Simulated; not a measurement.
# Vibrational modes of Li₂Se

Li₂Se (space group Fm3̄m, No. 225); a = 5.849 Å. Drawn are two of the zone-centre modes. The arrows give direction and relative size of each atom's displacement. Modes computed with LDA by linear response (a plane-wave cutoff of 420 eV and 8 × 8 × 8 k-points), at the computed lattice constants.

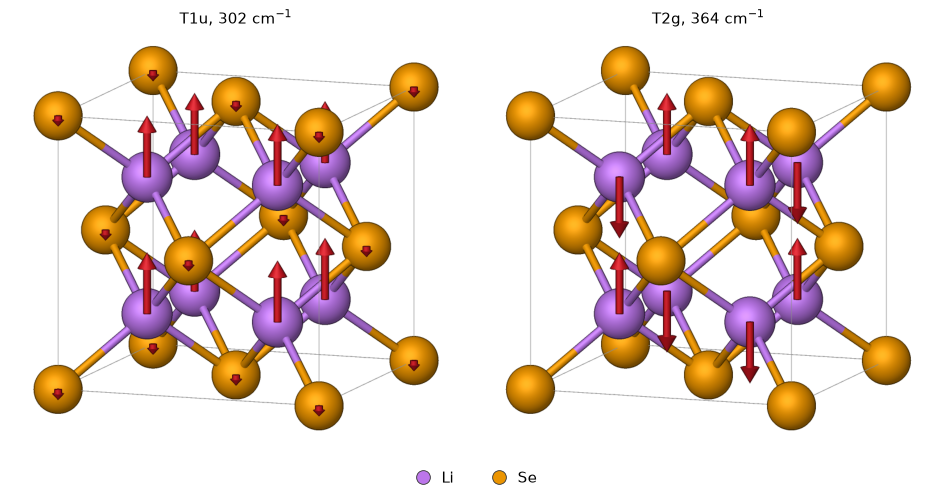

- The T1u mode at 302 cm⁻¹ is threefold, so the motion can also point elsewhere; in it Li has 85 % of the kinetic energy. It absorbs infrared light.
- The T2g mode at 364 cm⁻¹ is threefold, so the motion can also point elsewhere; in it only Li atoms move. It absorbs no infrared light.
- For polar vibrations these are the transverse frequencies; the longitudinal partner, which the crystal's own electric field lifts, lies higher.

Measured cost: 14 s on 4 threads of Arm Neoverse V2, shared host (DFPT phonons, LDA, Li2Se, 3 atoms, k-mesh 8×8×8, cutoff 420 eV).
